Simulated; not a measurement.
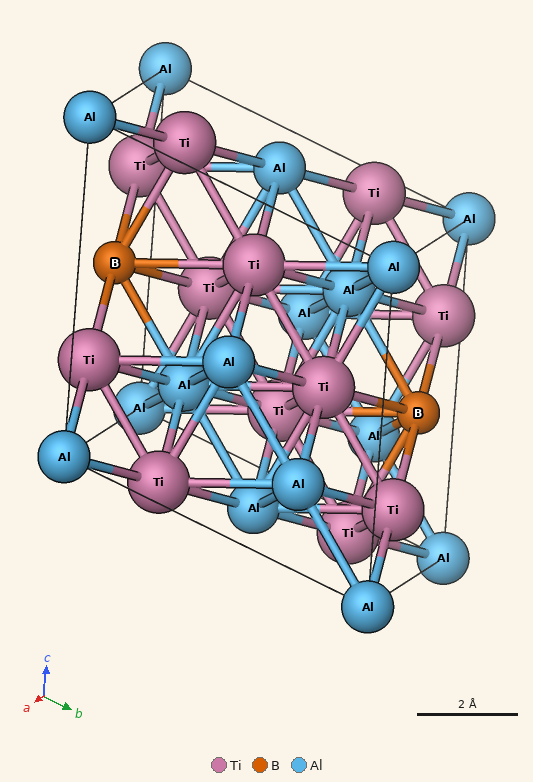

*The starting structure (ball-and-stick view of the cell of the calculation, seen slightly off an axis). An atom can appear more than once, as a periodic image.*

Near neighbours in the periodic cell (some may lie outside the picture): Ti has 6 Al at 2.85 Å, 1 B at 2.85 Å and 4 Ti at 2.82 Å; B has 3 Al at 2.82 Å and 8 Ti at 2.85 Å; Al has 3 Al at 2.82 Å and 8 Ti at 2.85 Å; Al has 3 Al at 2.82 Å, 1 B at 2.82 Å and 8 Ti at 2.85 Å.

Ti₈Al₆B: geometry relaxation (part 1 of 2)

System: Ti₈Al₆B (defect cell, 15 atoms in the cell).
Method: DFT PBE, scalar-relativistic, plane waves, PAW, no spin polarisation.

The structure derives from a Materials Project entry. It belongs to a series of runs on one base structure; here: B after trading places with the vacancy, charge +0, atoms relaxed.

The input
```yaml
crystal:
  lattice:
    - [0.0, 5.6432814771, 4.0782742135]
    - [5.6432814771, 0.0, -4.0782742135]
    - [-5.6432814771, 0.0, -4.0782742135]
  atoms:
    - { symbol: Ti, position: [0.25, 0.25, 0.5] }
    - { symbol: Ti, position: [0.75, 0.0, 0.25] }
    - { symbol: Ti, position: [0.25, 0.5, 0.25] }
    - { symbol: Ti, position: [0.25, 0.0, 0.75] }
    - { symbol: Ti, position: [0.75, 0.75, 0.5] }
    - { symbol: Ti, position: [0.75, 0.25, 0.0] }
    - { symbol: Ti, position: [0.25, 0.75, 0.0] }
    - { symbol: Ti, position: [0.75, 0.5, 0.75] }
    - { symbol: B, position: [-0.5, 0.0, 0.5] }
    - { symbol: Al, position: [0.0, 0.5, 0.5] }
    - { symbol: Al, position: [0.0, 0.0, 0.0] }
    - { symbol: Al, position: [0.5, 0.75, 0.75] }
    - { symbol: Al, position: [0.5, 0.25, 0.25] }
    - { symbol: Al, position: [0.0, 0.75, 0.25] }
    - { symbol: Al, position: [0.5, 0.5, 0.0] }
basis:
  ecutwfc: 420
  xc_grid: 2
kpoints:
  mp_grid: { grid: [4, 4, 4], shift: [0.5, 0.5, 0.5] }
hamiltonian:
  xc: pbe
scf:
  occupations: { method: gaussian, width: 0.1 }
output:
  forces: true
  stress: false
  eigenvalues: true
  write_density: true
  write_potential: true
  elf: true
  volumetric_format: npy
relax:
  adjacent_minimum: "off"
  f_tol: 0.02
  max_steps: 60
```

Machine: 4 threads of AMD EPYC (Zen 3), 64 GiB of memory available, shared host.

Launch command:
```bash
dft run input.yaml --threads 4 --pin off --max-ram 10240MiB --backend cpu --events-out ev --progress --plain --runs-dir out
```

Output
```
Engine: dft, x86_64-unknown-linux-gnu
Pseudopotentials: kind: paw
Pseudopotential: Ti, paw, valence charge 12, recommended cutoff 420 eV (normal), Ti.paw
Pseudopotential: B, paw, valence charge 3, recommended cutoff 420 eV (normal), B.paw
Pseudopotential: Al, paw, valence charge 3, recommended cutoff 420 eV (normal), Al.paw
Functional definition: PBE
  parameter kappa = 0.804
  parameter beta = 0.06672455060314922
  exchange = pbe_x(kappa = kappa, mu = beta*pi^2/3)
  correlation = pbe_c(beta = beta)
Crystal: 15 atoms, lattice volume = 259.759 Å³
Basis set: ecut = 420 eV, 5097 PW (Γ), exchange–correlation on 96×96×96 points (8 copies of the dense FFT grid, shifted against one another)
Bands: 74, of which v1, the nominal top of the filled ones, is band 59 counted from 1 (58 counted from 0)
Symmetry: 4 space group operations
Space group: Fmm2 (ITA 42), of the structure as read, at distance tolerance 6.4e-5 Å
k-points: 15 of 64 (time reversal used)
Non-local potential: Ti, projectors of the file, l = 0: 3, l = 1: 2, l = 2: 3, l = 3: 1
Non-local potential: B, projectors of the file, l = 0: 2, l = 1: 2, l = 2: 1
Non-local potential: Al, projectors of the file, l = 0: 2, l = 1: 2, l = 2: 1
PAW form: soft (Blöchl's): semilocal exchange-correlation on the pseudo side does not see the compensation charge
PAW one-centre angular grid: Ti, 590 points (default); XC on 64 Gauss nodes
PAW one-centre angular grid: B, 110 points (default); XC on 64 Gauss nodes
PAW one-centre angular grid: Al, 110 points (default); XC on 64 Gauss nodes
Initial density: superposition of atomic densities (neutral atoms: chi_scale 0, normalization atom), corrected by the library's trained network
Initial wavefunctions: pseudopotential atomic-orbital guess
Functional: x = pbe(κ = 0.804, μ = 0.2195149727645171), c = pbe(β = 0.06672455060314922)
SCF iter   1: F=—  HF=-23380.044521 eV  |F-HF|=—  |Δ(HF+E_count)|=         —  Δρ=4.79e-3  dr2=5.48e-2  ethr=1.77e-3  ⟨swp⟩=5.7  Hψ=4543  notcnv=0
preconditioner: auto → Kerker (q_TF=auto, 2.389 Å⁻¹)  [metal: Δε(μ)=0.028 eV  Ē_g=3.699 eV  σ=0.100 eV  W_gap=0.15  n_scr=54 (ndim 8)  ℏωp=16.8 eV  f_vac=0.000  D(μ)=12.90/eV (n_scr^D=134)]
SCF iter   2: F=—  HF=-23380.039604 eV  |F-HF|=—  |Δ(HF+E_count)|=   4.92e-3  Δρ=2.38e-3  dr2=1.45e-2  ethr=4.68e-5  ⟨swp⟩=2.0  Hψ=1432  notcnv=0  defer=1
SCF iter   3: F=—  HF=-23380.038336 eV  |F-HF|=—  |Δ(HF+E_count)|=   1.27e-3  Δρ=7.05e-4  dr2=2.55e-3  ethr=1.24e-5  ⟨swp⟩=2.5  Hψ=1314  notcnv=0  defer=1
SCF iter   4: F=—  HF=-23380.038114 eV  |F-HF|=—  |Δ(HF+E_count)|=   2.22e-4  Δρ=2.29e-4  dr2=4.22e-4  ethr=2.18e-6  ⟨swp⟩=2.0  Hψ=1299  notcnv=0  defer=1
SCF iter   5: F=—  HF=-23380.038047 eV  |F-HF|=—  |Δ(HF+E_count)|=   6.67e-5  Δρ=9.49e-5  dr2=5.24e-5  ethr=3.61e-7  ⟨swp⟩=2.0  Hψ=1293  notcnv=0  defer=1
SCF iter   6: F=-23380.038045 eV  HF=-23380.038045 eV  |F-HF|=3.71e-7  |Δ(HF+E_count)|=   2.10e-6  Δρ=2.77e-5  dr2=3.71e-6  ethr=8.55e-9  ⟨swp⟩=18.4  Hψ=10108  notcnv=0
SCF 1 converged in 6 iterations: F = -23380.038045 eV  dr2 = 3.71e-6
  greatest PAW one-centre occupation: 0.999 electrons in one spin orbital (limit 2), on the Ti atom at site 3 (counted from 0), in its partial waves of l = 0
relax step   1: F+E_penalty+E_count = -23380.03804458 eV  Δ(F+E_penalty+E_count) = +0.000e0 eV  max|allowed force component| = 5.572e-1 eV/Å  Δτ_max = 0.0000 Å  (6 SCF iters, dr2 threshold 1.00e-5 eV, accepted)
Initial density: handed on by an earlier stage of this run
Initial wavefunctions: those handed on with the density
iter 1 solved again at ethr=1.01e-3 eV; its pass at ethr=3.10e-3 eV (dr2=1.18e0 eV) is discarded
SCF iter   1: F=—  HF=-23380.529729 eV  |F-HF|=—  |Δ(HF+E_count)|=         —  Δρ=1.29e-2  dr2=1.19e0  ethr=1.01e-3  ⟨swp⟩=1.1  Hψ=4190  notcnv=0  defer=80
preconditioner: auto → Kerker (q_TF=auto, 2.389 Å⁻¹)  [metal: Δε(μ)=0.014 eV  Ē_g=3.708 eV  σ=0.100 eV  W_gap=0.08  n_scr=54 (ndim 8)  ℏωp=16.8 eV  f_vac=0.000  D(μ)=15.19/eV (n_scr^D=140)]
SCF iter   2: F=—  HF=-23380.396769 eV  |F-HF|=—  |Δ(HF+E_count)|=   1.33e-1  Δρ=7.42e-3  dr2=4.55e-1  ethr=1.01e-3  ⟨swp⟩=1.1  Hψ=1026  notcnv=0  defer=80
SCF iter   3: F=—  HF=-23380.314603 eV  |F-HF|=—  |Δ(HF+E_count)|=   8.22e-2  Δρ=1.05e-3  dr2=4.24e-3  ethr=3.89e-4  ⟨swp⟩=2.0  Hψ=1554  notcnv=0  defer=81
SCF iter   4: F=—  HF=-23380.313879 eV  |F-HF|=—  |Δ(HF+E_count)|=   7.24e-4  Δρ=2.83e-4  dr2=4.33e-4  ethr=3.63e-6  ⟨swp⟩=2.0  Hψ=1620  notcnv=0  defer=81
SCF iter   5: F=—  HF=-23380.313798 eV  |F-HF|=—  |Δ(HF+E_count)|=   8.11e-5  Δρ=8.29e-5  dr2=2.26e-5  ethr=3.70e-7  ⟨swp⟩=2.0  Hψ=1393  notcnv=0  defer=81
SCF iter   6: F=-23380.313794 eV  HF=-23380.313795 eV  |F-HF|=1.23e-6  |Δ(HF+E_count)|=   2.94e-6  Δρ=2.43e-5  dr2=2.38e-6  ethr=1.66e-8  ⟨swp⟩=19.3  Hψ=10245  notcnv=0
SCF 2 converged in 6 iterations: F = -23380.313794 eV  dr2 = 2.38e-6
  greatest PAW one-centre occupation: 0.999 electrons in one spin orbital (limit 2), on the Ti atom at site 6 (counted from 0), in its partial waves of l = 0
relax step   2: F+E_penalty+E_count = -23380.31379382 eV  Δ(F+E_penalty+E_count) = -2.757e-1 eV  max|allowed force component| = 3.892e-1 eV/Å  Δτ_max = 0.1950 Å  (6 SCF iters, dr2 threshold 1.94e-5 eV, accepted)
SCF iter   1: F=—  HF=-23380.383880 eV  |F-HF|=—  |Δ(HF+E_count)|=         —  Δρ=3.17e-3  dr2=4.21e-2  ethr=1.26e-3  ⟨swp⟩=3.3  Hψ=2123  notcnv=0  defer=88
preconditioner: auto → Kerker (q_TF=auto, 2.389 Å⁻¹)  [metal: Δε(μ)=0.019 eV  Ē_g=3.710 eV  σ=0.100 eV  W_gap=0.11  n_scr=54 (ndim 8)  ℏωp=16.8 eV  f_vac=0.000  D(μ)=14.78/eV (n_scr^D=140)]
SCF iter   2: F=—  HF=-23380.379357 eV  |F-HF|=—  |Δ(HF+E_count)|=   4.52e-3  Δρ=1.76e-3  dr2=1.55e-2  ethr=3.60e-5  ⟨swp⟩=1.0  Hψ=1290  notcnv=0  defer=88
SCF iter   3: F=—  HF=-23380.376726 eV  |F-HF|=—  |Δ(HF+E_count)|=   2.63e-3  Δρ=2.68e-4  dr2=3.65e-4  ethr=1.33e-5  ⟨swp⟩=2.0  Hψ=1380  notcnv=0  defer=88
SCF iter   4: F=—  HF=-23380.376647 eV  |F-HF|=—  |Δ(HF+E_count)|=   7.90e-5  Δρ=7.41e-5  dr2=2.87e-5  ethr=3.12e-7  ⟨swp⟩=2.0  Hψ=1398  notcnv=0  defer=88
iter 5 did not close the SCF: its close was put off for the readings that it lacked (scf_convergence_deferred on its scf_iter line)
SCF iter   5: F=-23380.376642 eV  HF=-23380.376643 eV  |F-HF|=1.35e-6  |Δ(HF+E_count)|=   3.93e-6  Δρ=2.82e-5  dr2=3.22e-6  ethr=2.45e-8  ⟨swp⟩=2.0  Hψ=1411  notcnv=0  defer=88
SCF iter   6: F=-23380.376642 eV  HF=-23380.376643 eV  |F-HF|=2.31e-7  |Δ(HF+E_count)|=   2.96e-7  Δρ=1.04e-5  dr2=4.83e-7  ethr=2.75e-9  ⟨swp⟩=16.2  Hψ=8350  notcnv=0
SCF 3 converged in 6 iterations: F = -23380.376642 eV  dr2 = 4.83e-7
relax step   3: F+E_penalty+E_count = -23380.37664237 eV  Δ(F+E_penalty+E_count) = -6.285e-2 eV  max|allowed force component| = 1.687e-1 eV/Å  Δτ_max = 0.0724 Å  (6 SCF iters, dr2 threshold 9.47e-6 eV, accepted)
SCF iter   1: F=—  HF=-23380.418314 eV  |F-HF|=—  |Δ(HF+E_count)|=         —  Δρ=3.87e-3  dr2=8.71e-2  ethr=4.71e-4  ⟨swp⟩=3.9  Hψ=2203  notcnv=0  defer=89
preconditioner: auto → Kerker (q_TF=auto, 2.389 Å⁻¹)  [metal: Δε(μ)=0.027 eV  Ē_g=3.706 eV  σ=0.100 eV  W_gap=0.15  n_scr=54 (ndim 8)  ℏωp=16.8 eV  f_vac=0.000  D(μ)=14.00/eV (n_scr^D=136)]
SCF iter   2: F=—  HF=-23380.409986 eV  |F-HF|=—  |Δ(HF+E_count)|=   8.33e-3  Δρ=2.15e-3  dr2=2.81e-2  ethr=7.45e-5  ⟨swp⟩=1.0  Hψ=1290  notcnv=0  defer=89
SCF iter   3: F=—  HF=-23380.405169 eV  |F-HF|=—  |Δ(HF+E_count)|=   4.82e-3  Δρ=3.72e-4  dr2=7.11e-4  ethr=2.40e-5  ⟨swp⟩=2.0  Hψ=1402  notcnv=0  defer=89
SCF iter   4: F=—  HF=-23380.404974 eV  |F-HF|=—  |Δ(HF+E_count)|=   1.95e-4  Δρ=9.26e-5  dr2=5.71e-5  ethr=6.08e-7  ⟨swp⟩=2.0  Hψ=1420  notcnv=0  defer=89
iter 5 did not close the SCF: its close was put off for the readings that it lacked (scf_convergence_deferred on its scf_iter line)
SCF iter   5: F=-23380.404965 eV  HF=-23380.404967 eV  |F-HF|=1.91e-6  |Δ(HF+E_count)|=   7.73e-6  Δρ=3.58e-5  dr2=4.89e-6  ethr=4.88e-8  ⟨swp⟩=2.0  Hψ=1394  notcnv=0  defer=89
SCF iter   6: F=-23380.404966 eV  HF=-23380.404966 eV  |F-HF|=4.11e-7  |Δ(HF+E_count)|=   3.65e-7  Δρ=1.41e-5  dr2=7.61e-7  ethr=4.18e-9  ⟨swp⟩=16.7  Hψ=8844  notcnv=0
SCF 4 converged in 6 iterations: F = -23380.404966 eV  dr2 = 7.61e-7
  greatest PAW one-centre occupation: 0.999 electrons in one spin orbital (limit 2), on the Ti atom at site 0 (counted from 0), in its partial waves of l = 0
relax step   4: F+E_penalty+E_count = -23380.40496572 eV  Δ(F+E_penalty+E_count) = -2.832e-2 eV  max|allowed force component| = 1.521e-1 eV/Å  Δτ_max = 0.0732 Å  (6 SCF iters, dr2 threshold 5.34e-6 eV, accepted)
SCF iter   1: F=—  HF=-23380.425428 eV  |F-HF|=—  |Δ(HF+E_count)|=         —  Δρ=2.70e-3  dr2=5.09e-2  ethr=3.39e-4  ⟨swp⟩=2.6  Hψ=1971  notcnv=0  defer=87
preconditioner: auto → Kerker (q_TF=auto, 2.389 Å⁻¹)  [metal: Δε(μ)=0.012 eV  Ē_g=3.697 eV  σ=0.100 eV  W_gap=0.07  n_scr=54 (ndim 8)  ℏωp=16.8 eV  f_vac=0.000  D(μ)=13.85/eV (n_scr^D=136)]
SCF iter   2: F=—  HF=-23380.421100 eV  |F-HF|=—  |Δ(HF+E_count)|=   4.33e-3  Δρ=1.40e-3  dr2=1.38e-2  ethr=4.35e-5  ⟨swp⟩=1.0  Hψ=1290  notcnv=0  defer=87
SCF iter   3: F=—  HF=-23380.418808 eV  |F-HF|=—  |Δ(HF+E_count)|=   2.29e-3  Δρ=2.69e-4  dr2=3.54e-4  ethr=1.18e-5  ⟨swp⟩=2.0  Hψ=1399  notcnv=0  defer=87
SCF iter   4: F=—  HF=-23380.418667 eV  |F-HF|=—  |Δ(HF+E_count)|=   1.41e-4  Δρ=7.71e-5  dr2=2.36e-5  ethr=3.02e-7  ⟨swp⟩=2.0  Hψ=1420  notcnv=0  defer=87
iter 5 did not close the SCF: its close was put off for the readings that it lacked (scf_convergence_deferred on its scf_iter line)
SCF iter   5: F=-23380.418662 eV  HF=-23380.418664 eV  |F-HF|=1.76e-6  |Δ(HF+E_count)|=   2.75e-6  Δρ=2.95e-5  dr2=2.90e-6  ethr=2.02e-8  ⟨swp⟩=2.1  Hψ=1494  notcnv=0  defer=87
SCF iter   6: F=-23380.418664 eV  HF=-23380.418664 eV  |F-HF|=1.24e-7  |Δ(HF+E_count)|=   3.35e-7  Δρ=8.61e-6  dr2=2.55e-7  ethr=2.48e-9  ⟨swp⟩=15.1  Hψ=8572  notcnv=0
SCF 5 converged in 6 iterations: F = -23380.418664 eV  dr2 = 2.55e-7
relax step   5: F+E_penalty+E_count = -23380.41866370 eV  Δ(F+E_penalty+E_count) = -1.370e-2 eV  max|allowed force component| = 8.365e-2 eV/Å  Δτ_max = 0.0737 Å  (6 SCF iters, dr2 threshold 4.35e-6 eV, accepted)
SCF iter   1: F=—  HF=-23380.423968 eV  |F-HF|=—  |Δ(HF+E_count)|=         —  Δρ=1.27e-3  dr2=1.16e-2  ethr=8.93e-5  ⟨swp⟩=2.0  Hψ=1953  notcnv=0  defer=80
preconditioner: auto → Kerker (q_TF=auto, 2.389 Å⁻¹)  [metal: Δε(μ)=0.012 eV  Ē_g=3.698 eV  σ=0.100 eV  W_gap=0.07  n_scr=54 (ndim 8)  ℏωp=16.8 eV  f_vac=0.000  D(μ)=13.80/eV (n_scr^D=136)]
SCF iter   2: F=—  HF=-23380.422873 eV  |F-HF|=—  |Δ(HF+E_count)|=   1.09e-3  Δρ=6.85e-4  dr2=3.40e-3  ethr=9.92e-6  ⟨swp⟩=1.0  Hψ=1290  notcnv=0  defer=79
SCF iter   3: F=—  HF=-23380.422274 eV  |F-HF|=—  |Δ(HF+E_count)|=   5.99e-4  Δρ=1.26e-4  dr2=7.74e-5  ethr=2.90e-6  ⟨swp⟩=2.0  Hψ=1398  notcnv=0  defer=79
SCF iter   4: F=—  HF=-23380.422173 eV  |F-HF|=—  |Δ(HF+E_count)|=   1.01e-4  Δρ=3.15e-5  dr2=4.86e-6  ethr=6.62e-8  ⟨swp⟩=2.0  Hψ=1418  notcnv=0  defer=79
iter 5 did not close the SCF: its close was put off for the readings that it lacked (scf_convergence_deferred on its scf_iter line)
SCF iter   5: F=-23380.422172 eV  HF=-23380.422173 eV  |F-HF|=1.84e-7  |Δ(HF+E_count)|=   6.43e-7  Δρ=1.17e-5  dr2=4.66e-7  ethr=4.16e-9  ⟨swp⟩=2.0  Hψ=1391  notcnv=0  defer=79
SCF iter   6: F=-23380.422173 eV  HF=-23380.422173 eV  |F-HF|=5.12e-8  |Δ(HF+E_count)|=   2.41e-8  Δρ=4.85e-6  dr2=8.54e-8  ethr=3.99e-10  ⟨swp⟩=14.1  Hψ=8191  notcnv=0
SCF 6 converged in 6 iterations: F = -23380.422173 eV  dr2 = 8.54e-8
relax step   6: F+E_penalty+E_count = -23380.42217252 eV  Δ(F+E_penalty+E_count) = -3.509e-3 eV  max|allowed force component| = 3.374e-2 eV/Å  Δτ_max = 0.0352 Å  (6 SCF iters, dr2 threshold 2.12e-6 eV, accepted)
SCF iter   1: F=—  HF=-23380.422953 eV  |F-HF|=—  |Δ(HF+E_count)|=         —  Δρ=5.47e-4  dr2=1.59e-3  ethr=2.03e-5  ⟨swp⟩=2.0  Hψ=1844  notcnv=0  defer=2
preconditioner: auto → Kerker (q_TF=auto, 2.389 Å⁻¹)  [metal: Δε(μ)=0.013 eV  Ē_g=3.695 eV  σ=0.100 eV  W_gap=0.08  n_scr=54 (ndim 8)  ℏωp=16.8 eV  f_vac=0.000  D(μ)=13.75/eV (n_scr^D=136)]
SCF iter   2: F=—  HF=-23380.422752 eV  |F-HF|=—  |Δ(HF+E_count)|=   2.02e-4  Δρ=3.19e-4  dr2=6.01e-4  ethr=1.36e-6  ⟨swp⟩=1.0  Hψ=1290  notcnv=0  defer=2
SCF iter   3: F=—  HF=-23380.422612 eV  |F-HF|=—  |Δ(HF+E_count)|=   1.40e-4  Δρ=4.45e-5  dr2=8.02e-6  ethr=5.14e-7  ⟨swp⟩=2.0  Hψ=1418  notcnv=0  defer=2
SCF iter   4: F=—  HF=-23380.422524 eV  |F-HF|=—  |Δ(HF+E_count)|=   8.84e-5  Δρ=1.64e-5  dr2=9.40e-7  ethr=6.85e-9  ⟨swp⟩=2.0  Hψ=1405  notcnv=0  defer=2
iter 5 did not close the SCF: its close was put off for the readings that it lacked (scf_convergence_deferred on its scf_iter line)
SCF iter   5: F=-23380.422523 eV  HF=-23380.422523 eV  |F-HF|=4.06e-8  |Δ(HF+E_count)|=   1.02e-7  Δρ=4.39e-6  dr2=7.90e-8  ethr=8.03e-10  ⟨swp⟩=2.0  Hψ=1322  notcnv=0  defer=2
SCF iter   6: F=-23380.422523 eV  HF=-23380.422523 eV  |F-HF|=5.88e-9  |Δ(HF+E_count)|=   8.97e-9  Δρ=1.80e-6  dr2=1.44e-8  ethr=6.75e-11  ⟨swp⟩=12.1  Hψ=7126  notcnv=0
SCF 7 converged in 6 iterations: F = -23380.422523 eV  dr2 = 1.44e-8
relax step   7: F+E_penalty+E_count = -23380.42252339 eV  Δ(F+E_penalty+E_count) = -3.509e-4 eV  max|allowed force component| = 1.002e-2 eV/Å  Δτ_max = 0.0188 Å  (6 SCF iters, accepted)
```

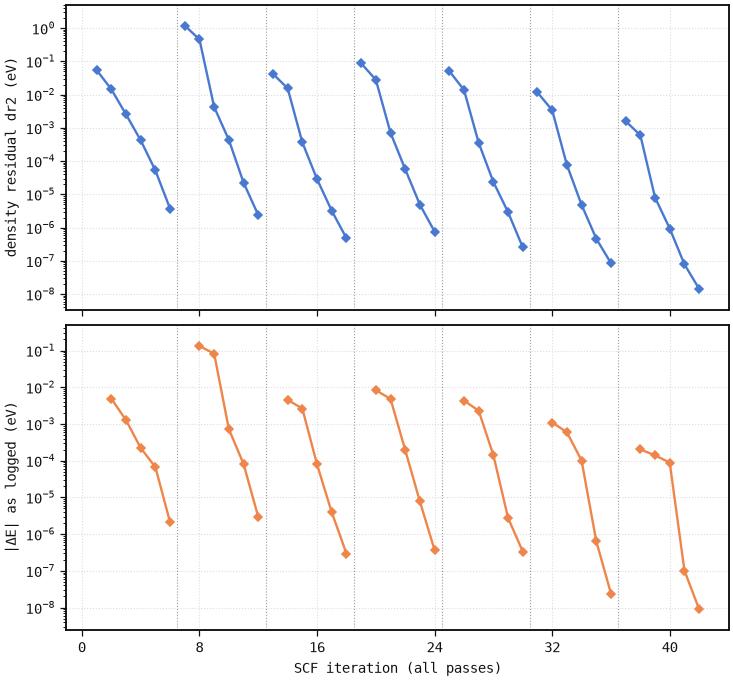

*Convergence of the self-consistent field: density residual dr2 and size of the energy change against the SCF iteration. The dotted lines part the SCF passes of the relaxation: geometry steps, rejected trials and re-solves on a re-selected basis.*

The 7 passes take 6 iterations each, 42 in all.

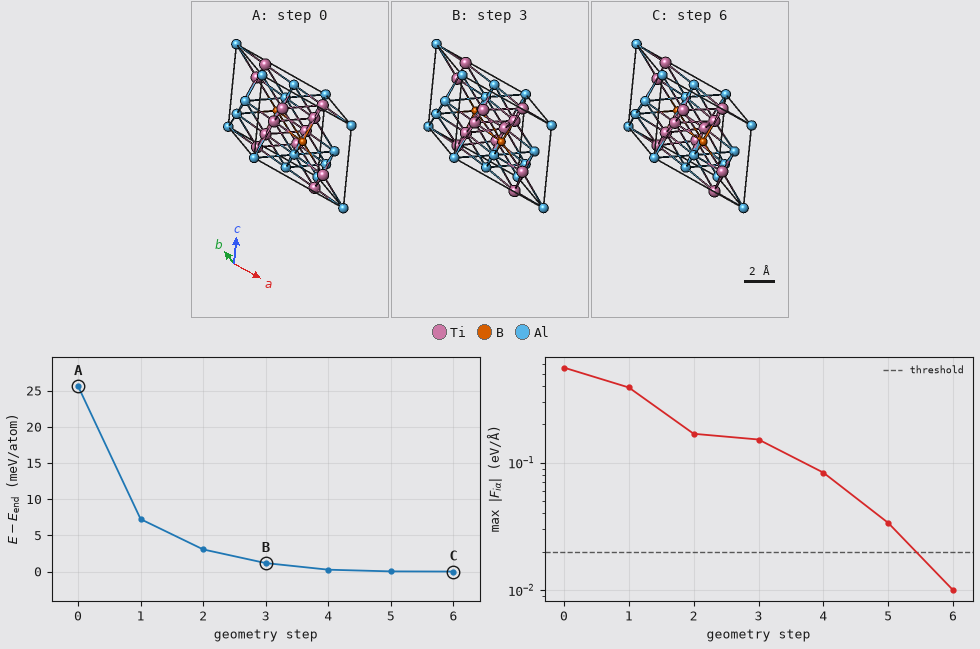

*Frames of the relaxation (ball-and-stick view of the cell of the calculation, seen slightly off an axis) above the curves, on which the letters mark them (the first geometry is step 0 here and step 1 in the log).*

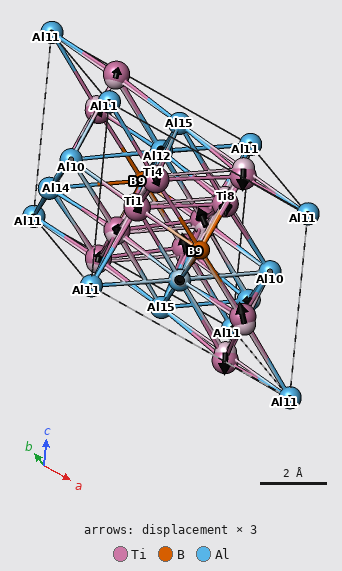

*Start (faint) and end (solid) with the displacements as black arrows, magnified 3 times (ball-and-stick view of the cell of the calculation, seen slightly off an axis).*

Over 6 geometry steps the energy falls by 25.6 meV per atom. The largest force component goes from 0.56 to 0.01 eV/Å. The largest moves, 0.24 Å, are those of Ti2, Ti5, Ti6 and Ti8. Largest moves by element: Ti 0.24 Å, Al 0.12 Å, B 0.03 Å. The lattice vectors keep their values. Among the contacts that change: Ti2–B9 2.853 → 2.630 Å, Ti2–Al11 2.853 → 3.051 Å, Ti2–Ti6 2.822 → 2.978 Å, B9–Al14 2.822 → 2.950 Å. (Atoms are counted from 1 in the order of the input.)

```
SCF converged after 6 iterations
Free energy (F): -23380.422523 eV
Harris-Foulkes:  -23380.422523 eV  (|F-HF|=5.88e-9)
Internal energy: -23380.353683 eV  (E = F + TS)
E sigma→0 (E₀):  -23380.388103 eV
Entropy (-TS):   -0.068841 eV (-4.589 meV/atom)
Fermi energy:    9.972615 eV
--- Per-component energies (eV) ---
  E_band       = -1459.148492
  E_kinetic    = 2348.000480
  E_local      = -8900.945245  (includes V_loc(G=0)·N_el)
  E_nonlocal   = 144.797876
  E_hartree    = 3761.496205
  E_xc         = -1043.771761
  E_vxc        = -1178.750648  (∫ρ·V_xc dr)
  E_paw        = -11266.272835  (= ΣΔE_a)
  E_vpaw       = -1395.252776  (= ΣTr[D̂ρ^β])
  E_aug_tail   = 0.000959  (compensation charges beyond the density's cutoff)
  E_ewald      = -8423.659361
  E_smearing   = -0.068841  (= −TS)
  E_closure    = 0.000000  (closes the sum)
  Σ components = -23380.422523   (vs F -23380.422523, Δ=0.00e0)
```

The PBE relaxation behind this (15 atoms in its input) took 2 min (wall time) on 4 threads of AMD EPYC 7R43 (Zen 3). The machine was shared, so the time is rough. The program was a development build.
